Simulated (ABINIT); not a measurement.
# NaHO (P4/nmm): a self-consistent loop beyond G0W0, cycle by cycle, part 3 of 3

How far does self-consistency move the gap of NaHO (P4/nmm)?

ABINIT 10.8.3; LDA and many-body steps on it, plane waves. Known limits of the many-body steps: not at the basis limit; coarse k mesh.

So far. Step 10 (evGW, cycle 1): Against G0W0 in ABINIT (2×2×4 mesh, 57 bands, screening to 106.1 eV, Godby-Needs plasmon pole), the gap moves by +1.304 eV. Step 13 (evGW, cycle 2): Against the cycle before, the gap moves by +0.127 eV.

## Step 14: Screening, 2×2×4 mesh, 57 bands, screening to 106.1 eV

This step: RPA screening on LDA, plane waves, norm-conserving pseudopotentials.

File run.abi:

```
acell 3*1.0 Angstrom
rprim 
  4.410346716200 0.000000000000 0.000000000000
  0.000000000000 4.410346716200 0.000000000000
  0.000000000000 0.000000000000 3.215392708200
ntypat 3
znucl 11 1 8
natom 6
typat 1 1 2 2 3 3
xred 
  0.000000000000 0.000000000000 0.000000000000
  0.500000000000 0.500000000000 0.000000000000
  0.000000000000 0.500000000000 0.535675870000
  0.500000000000 0.000000000000 0.464324130000
  0.000000000000 0.500000000000 0.235235840000
  0.500000000000 0.000000000000 0.764764160000
pp_dirpath "pseudos"
pseudos "Na.upf, H.upf, O.upf"
ecut 38
ngkpt 2 2 4
nshiftk 1
shiftk 0 0 0
kptopt 1
chksymbreak 0
istwfk *1
occopt 1
irdwfk 1
optdriver 3
nband 57
ecuteps 3.9
inclvkb 2
awtr 1
symchi 1
gwcalctyp 10
mbpt_sciss 4.831 eV
nqptdm 1
qptdm 
  0 0 0
indata_prefix "in"
outdata_prefix "out"
tmpdata_prefix "tmp"
```

Command:

```console
OMP_NUM_THREADS=1 mpirun -n 4 abinit run.abi > log
```

Numbers of over 12 decimals in the logs are rounded to 6 here.

The program printed:

```text
.Version 10.8.3 of ABINIT. v10.8.2 released Aug 2026.

 Symmetries : space group P4/n m m (#129); Bravais tP (primitive tetrag.)
[... echo of the input left out ...]
== DATASET  1 ==================================================================
-   mpi_nproc: 4, omp_nthreads: 1 (-1 if OMP is not activated)

--- !DatasetInfo
iteration_state: {dtset: 1, }
dimensions: {natom: 6, nkpt: 9, mband: 57, nsppol: 1, nspinor: 1, nspden: 1, mpw: 4789, }
cutoff_energies: {ecut:  38.0, pawecutdg:  -1.0, }
[...]
[... chi0 elements left out ...]
 For q-point:  0.000010 0.000020 0.000030
  dielectric constant =   1.9333
  dielectric constant without local fields =   2.0599

  Average fulfillment of the sum rule on Im[epsilon] for q-point    1 :     36.24  [%]
[... wings left out ...]
== END DATASET(S) ==============================================================
================================================================================

 -outvars: echo values of variables after computation  --------
           etotal      0.0000000000E+00
            nband          57
             nkpt           9
          spgroup         129
 [... the other variables as echoed above ...]

 Calculation completed.
```

Run time: 9.4 s. Hardware: 4 MPI ranks of Intel Xeon Platinum 8259CL at 2.50GHz (Skylake/Cascade Lake), shared host; peak memory 0.89 GiB; 37 s of CPU time.

Numbers from this step:

* ε∞ with local fields, on this mesh, along the program's q direction: 1.933
* the same without local fields: 2.060
* plasma frequency: 26.56 eV
* plane waves in the screening matrix: 161

This screening uses the functional's bands under a rigid shift, the mean opening of the cycle before.

## Step 15: Screening, 2×2×4 mesh, 57 bands, screening to 106.1 eV

This step: RPA screening on LDA from quasiparticle energies, plane waves, norm-conserving pseudopotentials.

run.abi, as its differences from that of step 14:

```diff
@@ -33,7 +33,14 @@
 symchi 1
+irdqps 1
 gwcalctyp 10
-mbpt_sciss 4.831 eV
-nqptdm 1
+nqptdm 8
 qptdm 
-  0 0 0
+  0.5000000000 0.0000000000 0.0000000000
+  0.5000000000 0.5000000000 0.0000000000
+  0.0000000000 0.0000000000 0.2500000000
+  0.5000000000 0.0000000000 0.2500000000
+  0.5000000000 0.5000000000 0.2500000000
+  0.0000000000 0.0000000000 0.5000000000
+  0.5000000000 0.0000000000 0.5000000000
+  0.5000000000 0.5000000000 0.5000000000
 indata_prefix "in"
```

File mrgscr.stdin:

```
2
merged
q0_SCR
out_SCR
1
```

Command:

```console
OMP_NUM_THREADS=1 mpirun -n 4 abinit run.abi > log; mrgscr < mrgscr.stdin
```

The program printed:

```text
.Version 10.8.3 of ABINIT. v10.8.2 released Aug 2026.

 Symmetries : space group P4/n m m (#129); Bravais tP (primitive tetrag.)
[... echo of the input left out ...]
== DATASET  1 ==================================================================
-   mpi_nproc: 4, omp_nthreads: 1 (-1 if OMP is not activated)

--- !DatasetInfo
iteration_state: {dtset: 1, }
dimensions: {natom: 6, nkpt: 9, mband: 57, nsppol: 1, nspinor: 1, nspden: 1, mpw: 4789, }
cutoff_energies: {ecut:  38.0, pawecutdg:  -1.0, }
[...]
q-point number  1        q = ( 0.500000, 0.000000, 0.000000) [r.l.u.]
--------------------------------------------------------------------------------
[... chi0 elements left out ...]
  Average fulfillment of the sum rule on Im[epsilon] for q-point    2 :     44.46  [%]

--------------------------------------------------------------------------------
  q-point number  2        q = ( 0.500000, 0.500000, 0.000000) [r.l.u.]
--------------------------------------------------------------------------------
[... chi0 elements left out ...]
  Average fulfillment of the sum rule on Im[epsilon] for q-point    3 :     41.41  [%]

 [... 6 further q-points ...]
```

It took 20 s on 4 MPI ranks; peak memory 0.71 GiB; 81 s of CPU time.

This step gave:

| Item | Value |
| --- | --- |
| plasma frequency | 26.56 eV |
| plane waves in the screening matrix | 161 |

This screening reads the quasiparticle levels of the cycle before.

## Step 16: evGW, cycle 3

This step: evGW on LDA, plane waves, norm-conserving pseudopotentials.

run.abi, as its differences from that of step 15:

```diff
@@ -27,12 +27,10 @@
 irdwfk 1
-optdriver 3
+optdriver 4
 nband 57
-ecuteps 3.9
-inclvkb 2
-awtr 1
-symchi 1
-irdqps 1
 gwcalctyp 10
-nqptdm 8
-qptdm 
+ecutsigx 38
+symsigma 1
+nkptgw 9
+kptgw 
+  0.0000000000 0.0000000000 0.0000000000
   0.5000000000 0.0000000000 0.0000000000
@@ -45,2 +43,16 @@
   0.5000000000 0.5000000000 0.5000000000
+bdgw 
+  11 26
+  11 26
+  11 26
+  11 26
+  11 26
+  11 26
+  11 26
+  11 26
+  11 26
+ecuteps 3.9
+irdscr 1
+ppmodel 1
+irdqps 1
 indata_prefix "in"
```

Command:

```console
OMP_NUM_THREADS=1 mpirun -n 4 abinit run.abi > log
```

The program printed:

```text
.Version 10.8.3 of ABINIT. v10.8.2 released Aug 2026.

 Symmetries : space group P4/n m m (#129); Bravais tP (primitive tetrag.)
[... echo of the input left out ...]
== DATASET  1 ==================================================================
-   mpi_nproc: 4, omp_nthreads: 1 (-1 if OMP is not activated)

--- !DatasetInfo
iteration_state: {dtset: 1, }
dimensions: {natom: 6, nkpt: 9, mband: 57, nsppol: 1, nspinor: 1, nspden: 1, mpw: 4789, }
cutoff_energies: {ecut:  38.0, pawecutdg:  -1.0, }
[...]
.  kptgw no:  3; Maximum DeltaE = (  -0.009  -0.000) for band index: 15
[...]
.  kptgw no:  8; Maximum DeltaE = (  -0.009  -0.000) for band index: 15
.  kptgw no:  9; Maximum DeltaE = (  -0.009  -0.000) for band index: 15

== END DATASET(S) ==============================================================
================================================================================

 -outvars: echo values of variables after computation  --------
           etotal      0.0000000000E+00
            nband          57
             nkpt           9
          spgroup         129
 [... the other variables as echoed above ...]

 Calculation completed.
```

Run time: 73 s. Hardware: 4 MPI ranks; peak memory 1.4 GiB; 4.8 min of CPU time.

Numbers from this step:

- quasiparticle gap on the mesh: 7.62 eV
- gap of the density functional on the mesh: 3.194 eV
- k of the valence top: 0.5, 0.5, 0
- k of the conduction bottom: 0, 0, 0
- least direct quasiparticle gap on the computed points: 7.694 eV

Against the cycle before, the gap moves by +0.018 eV.

## Step 17: Screening, 2×2×4 mesh, 57 bands, screening to 106.1 eV

This step: RPA screening on LDA, plane waves, norm-conserving pseudopotentials.

File run.abi:

```
acell 3*1.0 Angstrom
rprim 
  4.410346716200 0.000000000000 0.000000000000
  0.000000000000 4.410346716200 0.000000000000
  0.000000000000 0.000000000000 3.215392708200
ntypat 3
znucl 11 1 8
natom 6
typat 1 1 2 2 3 3
xred 
  0.000000000000 0.000000000000 0.000000000000
  0.500000000000 0.500000000000 0.000000000000
  0.000000000000 0.500000000000 0.535675870000
  0.500000000000 0.000000000000 0.464324130000
  0.000000000000 0.500000000000 0.235235840000
  0.500000000000 0.000000000000 0.764764160000
pp_dirpath "pseudos"
pseudos "Na.upf, H.upf, O.upf"
ecut 38
ngkpt 2 2 4
nshiftk 1
shiftk 0 0 0
kptopt 1
chksymbreak 0
istwfk *1
occopt 1
irdwfk 1
optdriver 3
nband 57
ecuteps 3.9
inclvkb 2
awtr 1
symchi 1
gwcalctyp 10
mbpt_sciss 4.850 eV
nqptdm 1
qptdm 
  0 0 0
indata_prefix "in"
outdata_prefix "out"
tmpdata_prefix "tmp"
```

The program printed:

```text
.Version 10.8.3 of ABINIT. v10.8.2 released Aug 2026.

 Symmetries : space group P4/n m m (#129); Bravais tP (primitive tetrag.)
[... echo of the input left out ...]
== DATASET  1 ==================================================================
-   mpi_nproc: 4, omp_nthreads: 1 (-1 if OMP is not activated)

--- !DatasetInfo
iteration_state: {dtset: 1, }
dimensions: {natom: 6, nkpt: 9, mband: 57, nsppol: 1, nspinor: 1, nspden: 1, mpw: 4789, }
cutoff_energies: {ecut:  38.0, pawecutdg:  -1.0, }
[...]
[... chi0 elements left out ...]
 For q-point:  0.000010 0.000020 0.000030
  dielectric constant =   1.9323
  dielectric constant without local fields =   2.0586

  Average fulfillment of the sum rule on Im[epsilon] for q-point    1 :     36.26  [%]
[... wings left out ...]
== END DATASET(S) ==============================================================
================================================================================

 -outvars: echo values of variables after computation  --------
           etotal      0.0000000000E+00
            nband          57
             nkpt           9
          spgroup         129
 [... the other variables as echoed above ...]

 Calculation completed.
```

Run time: 9.3 s. Hardware: 4 MPI ranks; peak memory 0.88 GiB.

Numbers from this step:

- ε∞ with local fields, on this mesh, along the program's q direction: 1.932
- the same without local fields: 2.059
- plasma frequency: 26.56 eV
- plane waves in the screening matrix: 161

This screening uses the functional's bands under a rigid shift, the mean opening of the cycle before.

## Step 18: Screening, 2×2×4 mesh, 57 bands, screening to 106.1 eV

This step: RPA screening on LDA from quasiparticle energies, plane waves, norm-conserving pseudopotentials.

run.abi, as its differences from that of step 17:

```diff
@@ -33,7 +33,14 @@
 symchi 1
+irdqps 1
 gwcalctyp 10
-mbpt_sciss 4.850 eV
-nqptdm 1
+nqptdm 8
 qptdm 
-  0 0 0
+  0.5000000000 0.0000000000 0.0000000000
+  0.5000000000 0.5000000000 0.0000000000
+  0.0000000000 0.0000000000 0.2500000000
+  0.5000000000 0.0000000000 0.2500000000
+  0.5000000000 0.5000000000 0.2500000000
+  0.0000000000 0.0000000000 0.5000000000
+  0.5000000000 0.0000000000 0.5000000000
+  0.5000000000 0.5000000000 0.5000000000
 indata_prefix "in"
```

mrgscr.stdin is that of step 15.

Command:

```console
OMP_NUM_THREADS=1 mpirun -n 4 abinit run.abi > log; mrgscr < mrgscr.stdin
```

The program printed:

```text
.Version 10.8.3 of ABINIT. v10.8.2 released Aug 2026.

 Symmetries : space group P4/n m m (#129); Bravais tP (primitive tetrag.)
[... echo of the input left out ...]
== DATASET  1 ==================================================================
-   mpi_nproc: 4, omp_nthreads: 1 (-1 if OMP is not activated)

--- !DatasetInfo
iteration_state: {dtset: 1, }
dimensions: {natom: 6, nkpt: 9, mband: 57, nsppol: 1, nspinor: 1, nspden: 1, mpw: 4789, }
cutoff_energies: {ecut:  38.0, pawecutdg:  -1.0, }
[...]
q-point number  1        q = ( 0.500000, 0.000000, 0.000000) [r.l.u.]
--------------------------------------------------------------------------------
[... chi0 elements left out ...]
  Average fulfillment of the sum rule on Im[epsilon] for q-point    2 :     44.48  [%]

--------------------------------------------------------------------------------
  q-point number  2        q = ( 0.500000, 0.500000, 0.000000) [r.l.u.]
--------------------------------------------------------------------------------
[... chi0 elements left out ...]
  Average fulfillment of the sum rule on Im[epsilon] for q-point    3 :     41.43  [%]

 [... 6 further q-points ...]
```

It took 21 s on 4 MPI ranks; peak memory 0.71 GiB.

This step gave:

```yaml
plasma_frequency: 26.56 eV
plane_waves_in_the_screening_matrix: 161
```

This screening reads the quasiparticle levels of the cycle before.

## Step 19: evGW, cycle 4

This step: evGW on LDA, plane waves, norm-conserving pseudopotentials.

run.abi, as its differences from that of step 18:

```diff
@@ -27,12 +27,10 @@
 irdwfk 1
-optdriver 3
+optdriver 4
 nband 57
-ecuteps 3.9
-inclvkb 2
-awtr 1
-symchi 1
-irdqps 1
 gwcalctyp 10
-nqptdm 8
-qptdm 
+ecutsigx 38
+symsigma 1
+nkptgw 9
+kptgw 
+  0.0000000000 0.0000000000 0.0000000000
   0.5000000000 0.0000000000 0.0000000000
@@ -45,2 +43,16 @@
   0.5000000000 0.5000000000 0.5000000000
+bdgw 
+  11 26
+  11 26
+  11 26
+  11 26
+  11 26
+  11 26
+  11 26
+  11 26
+  11 26
+ecuteps 3.9
+irdscr 1
+ppmodel 1
+irdqps 1
 indata_prefix "in"
```

Command:

```console
OMP_NUM_THREADS=1 mpirun -n 4 abinit run.abi > log
```

The program printed:

```text
.Version 10.8.3 of ABINIT. v10.8.2 released Aug 2026.

 Symmetries : space group P4/n m m (#129); Bravais tP (primitive tetrag.)
[... echo of the input left out ...]
== DATASET  1 ==================================================================
-   mpi_nproc: 4, omp_nthreads: 1 (-1 if OMP is not activated)

--- !DatasetInfo
iteration_state: {dtset: 1, }
dimensions: {natom: 6, nkpt: 9, mband: 57, nsppol: 1, nspinor: 1, nspden: 1, mpw: 4789, }
cutoff_energies: {ecut:  38.0, pawecutdg:  -1.0, }
[...]
.  kptgw no:  3; Maximum DeltaE = (  -0.001  -0.000) for band index: 15
[...]
.  kptgw no:  8; Maximum DeltaE = (   0.001   0.000) for band index:  1
.  kptgw no:  9; Maximum DeltaE = (  -0.001  -0.000) for band index: 15

== END DATASET(S) ==============================================================
================================================================================

 -outvars: echo values of variables after computation  --------
           etotal      0.0000000000E+00
            nband          57
             nkpt           9
          spgroup         129
 [... the other variables as echoed above ...]

 Calculation completed.
```

Run time: 72 s. Hardware: 4 MPI ranks; peak memory 1.4 GiB.

Numbers from this step:

```yaml
quasiparticle_gap_on_the_mesh: 7.622 eV
gap_of_the_density_functional_on_the_mesh: 3.194 eV
k_of_the_valence_top: 0.5, 0.5, 0
k_of_the_conduction_bottom: 0, 0, 0
least_direct_quasiparticle_gap_on_the_computed_points: 7.697 eV
```

Against the cycle before, the gap moves by +0.002 eV.

## Step 20: The runs together

Times are wall times on 4 MPI ranks of Intel Xeon Platinum 8259CL at 2.50GHz (Skylake/Cascade Lake), shared host, good to a factor of about two. A run's time includes the screening step that it read.

```
           run   mesh  bands  screening cutoff (eV)  DFT gap (eV)  gap on the mesh (eV)  direct (eV)  ε∞ used     time
          G0W0  2×2×4     57                  106.1         3.194                 6.171        6.242     2.34     35 s
evGW0, cycle 1  2×2×4     57                  106.1         3.194                 6.746        6.823     2.34  1.7 min
evGW0, cycle 2  2×2×4     57                  106.1         3.194                 6.649        6.722     2.34  1.8 min
evGW0, cycle 3  2×2×4     57                  106.1         3.194                 6.645        6.718     2.34  1.7 min
 evGW, cycle 1  2×2×4     57                  106.1         3.194                 7.475        7.550     1.99  1.7 min
 evGW, cycle 2  2×2×4     57                  106.1         3.194                 7.602        7.676     1.94  1.7 min
 evGW, cycle 3  2×2×4     57                  106.1         3.194                 7.620        7.694     1.93  1.7 min
 evGW, cycle 4  2×2×4     57                  106.1         3.194                 7.622        7.697     1.93  1.7 min
```

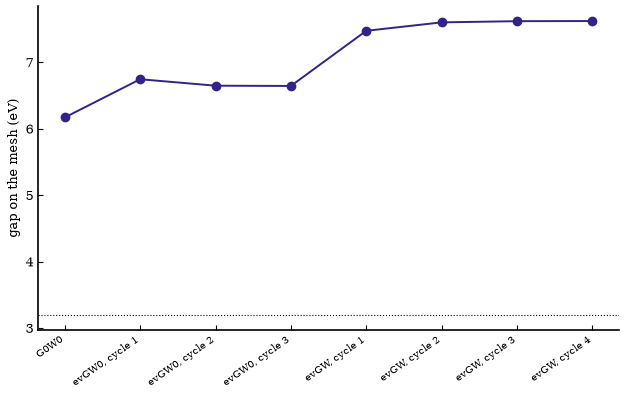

The gap through the cycles; the dotted line is the starting gap.

## Step 21: What came out

| Quantity | Value |
| --- | --- |
| G0W0 | 6.171 eV |
| evGW0, cycle 1 | 6.746 eV |
| evGW0, cycle 2 | 6.649 eV |
| evGW0, cycle 3 | 6.645 eV |
| evGW, cycle 1 | 7.475 eV |
| evGW, cycle 2 | 7.602 eV |
| evGW, cycle 3 | 7.620 eV |
| evGW, cycle 4 | 7.622 eV |
| known limits | not at the basis limit; coarse k mesh |

Only the bands that the input lists are updated; the others, empty or deep, keep the functional's energies or take a rigid shift. The evGW loop starts from the last levels of evGW0, so its cycles and time come on top of those. evGW0 ends at 6.64 eV, +0.47 eV from G0W0, after 3 cycles that took 3.8 min beside the first screening; the last moved the gap by 0.004 eV. evGW ends at 7.62 eV, +1.45 eV from G0W0, after 4 cycles that took 6.8 min beside the first screening; the last moved the gap by 0.002 eV. The first cycle of evGW0 takes the full correction, without the factor Z, so it overshoots the one-shot value. Bands and cutoff are finite, so the gap is not at the basis limit. The miss can reach some tenths of an eV and take either sign; the mesh is an error of its own. The 2×2×4 mesh is coarse for this cell, which bears on the long-range parts of exchange and screening. In the updated screening the q = 0 part is built from Kohn-Sham bands under a rigid shift, the other q from the quasiparticle levels.

[Paths, hosts, dates, memory and timing lines, banners, echoed tables and standing remarks are left out of the program output.]

[Logs are printed without paths, hosts, clocks, repeated set-up lines and the standing remarks that a program may print on its own settings, such as how far it seeks lower states.]

[Runs of the session that timed out or met a known fault of the program may be left out.]

[Hosts, paths, dates, database ids (printed as entryN), source tags and the programs' standing remarks are cut or masked in the printed files.]

[G0W0 gaps are taken among the corrected bands and points alone; a level outside them can change the order at an edge.]

[Where the unnamed code stands beside ABINIT at settings called matched, ABINIT's density can come from a denser mesh and the files from another edition; pairs whose starting gaps differed by over 0.03 eV were left out, so agreement reads better than it is.]
